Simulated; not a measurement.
# The crystal structure of LaAg

LaAg (space group Pmma, No. 51); a = 4.939 Å, b = 3.759 Å and c = 5.496 Å. This is the relaxed structure, by PBEsol.

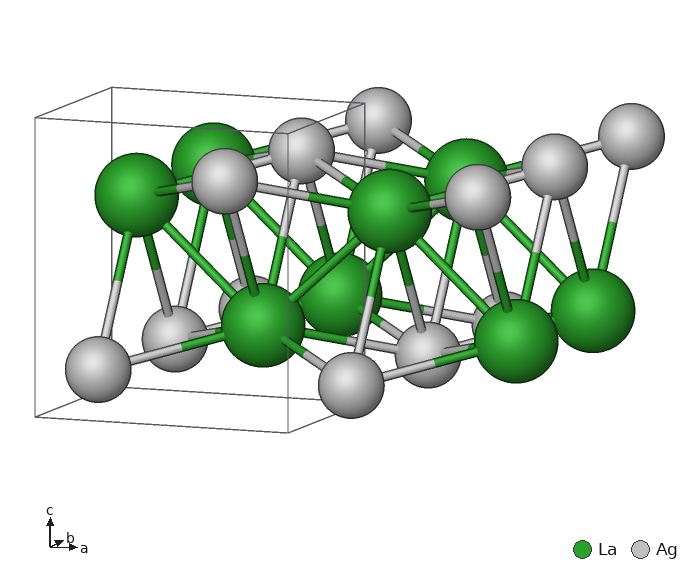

Thin lines mark the conventional cell.

Each La has two La neighbours, 3.34 Å away. Around each Ag lie eight La and two Ag, eight at 3.11–3.19 Å and two at 3.48 Å.

With 2 formula units in a cell of 102.0 Å³ the density is 8.03 g/cm³.

The run (cell relaxation, PBEsol, LaAg, 4 atoms, k-mesh 8×12×8, cutoff 420 eV) took 24 s on 4 threads of Arm Neoverse V2, shared host.
